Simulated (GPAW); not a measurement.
# The Br K absorption edge of RbBr with and without a core hole

RbBr in the cubic space group Fm3̄m; a = 6.854 Å. Nearest to the absorbing atom are six Rb at 3.43 Å. The Br K edge was computed with PBE in GPAW, from dipole transitions into the empty bands. Each line is drawn as a Gaussian of 2.52 eV full width that widens to 3.5 eV at 25 eV.

Both curves are for the same site and scaled to the same mean over the first 20 eV, so a change of the whole doesn't show. Each counts energy from its own lowest empty level, which the hole pulls down as well. On this axis features above it can thus move up, and out of the first few eV.

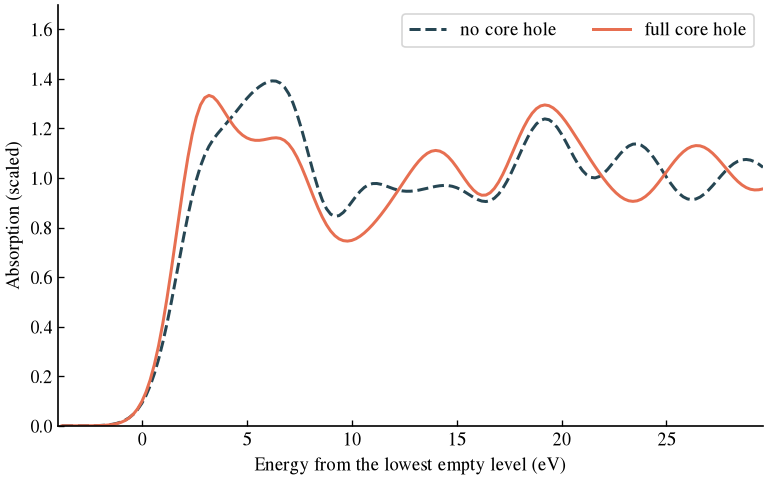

Point by point the curves differ by up to 18 % of the greatest height. Only 6.9 Å part a hole from its images, so a larger cell could change the shape somewhat.

Run times and hardware (GPAW, PBE, RbBr, cutoff 430 eV), all on 4 MPI ranks of Intel Xeon Platinum 8488C (Sapphire Rapids), shared host:

| run | atoms | k-mesh | spectrum's k-mesh | empty bands | core hole | wall time |
| --- | --- | --- | --- | --- | --- | --- |
| SCF | 2 | 6×6×6 | – | – | – | 4.8 s |
| core-level spectrum | 2 | 6×6×6 | 5×5×5 | 51 | – | 7.3 s |
| core-level spectrum | 8 | 3×3×3 | 3×3×3 | 194 | FCH | 28 s |
